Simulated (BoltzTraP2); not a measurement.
# Be₂C: Seebeck coefficient across the gap

Be₂C, cubic, space group Fm3̄m (No. 225), a = 4.330 Å. Bands from the unnamed code with LDA, interpolated and summed by BoltzTraP2 with a constant relaxation time.

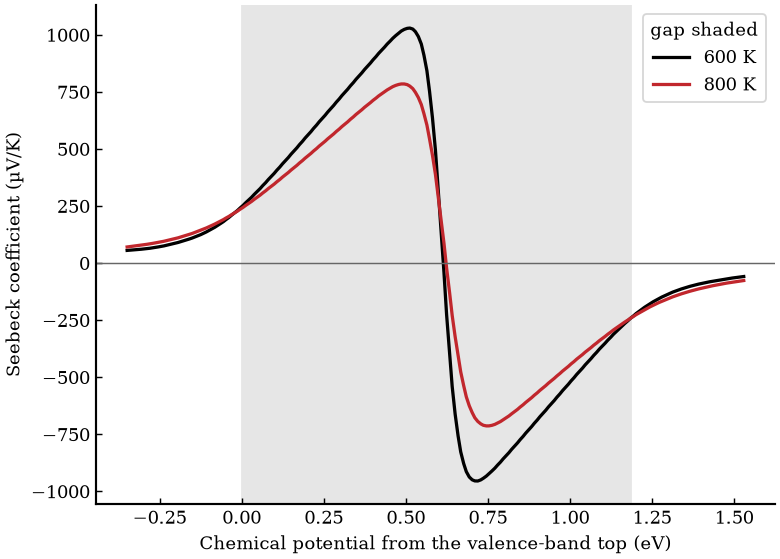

At 600 K S reaches 1030 µV/K on the hole side of the gap and −955 µV/K on the electron side. It passes through zero at 0.61 eV, where the parts of holes and electrons cancel, close to the middle of the gap. The rule of Goldsmid and Sharp, E_g ≈ 2e|S|T at the largest |S|, gives 1.24 eV; the gap of these bands is 1.18 eV. LDA tends to make gaps too small, and the peaks with them.

Unless a measurement is named, the values are calculated.

Measured cost of this study's runs, whether or not they are used above (LDA, Be2C, 3 atoms), all on 2 threads of Arm Neoverse V2, shared host:

| program | run | k-mesh | cutoff | dense mesh | wall time |
| --- | --- | --- | --- | --- | --- |
| unnamed code | SCF | 12×12×12 | 420 eV | – | 0.64 s |
| unnamed code | SCF, dense-mesh levels and bands, from a saved state | 12×12×12 | 420 eV | 22×22×22 | 2 s |
| BoltzTraP2 | BoltzTraP2 interpolation and integration | – | – | 22×22×22 | 7 s |
